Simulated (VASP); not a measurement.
# MoS₂: density of states

MoS₂ (space group R3m, No. 160), with a = 3.175 Å and c = 18.483 Å. Computed with r²SCAN+rVV10 in VASP (10 × 10 × 10 k-points). The cell was relaxed with r²SCAN+rVV10. Zero is the top of the valence band.

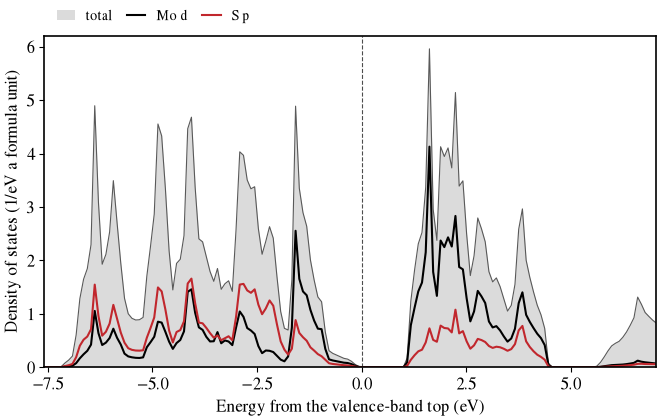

Between 0 and 1.04 eV the mesh has no states: that is the gap. A run along a band path gives 1.01 eV. The filled states reach without a break from zero down to about −7.1 eV and hold 14 electrons a formula unit; taken together they are a mix of S p (35 %) and Mo d (25 %). The uppermost eV alone is mostly Mo d (about 55 %), then S p (20 %). The run's other 12 electrons a formula unit lie deeper. In the first eV above the gap the states are mostly Mo d (about 60 %), then S p (15 %). r²SCAN as a rule gives too small a gap, so the measured one is probably larger. Shares are parts of the total, and like the curves by orbital they count only what lies inside spheres round the atoms. MoS₂ usually takes another structure.

Run time: 5.3 min on 2 MPI ranks of AMD EPYC 7R43 (Zen 3), shared host (VASP, SCF and DOS, r2SCAN+rVV10, MoS2, 3 atoms, k-mesh 10×10×10, cutoff 400 eV).
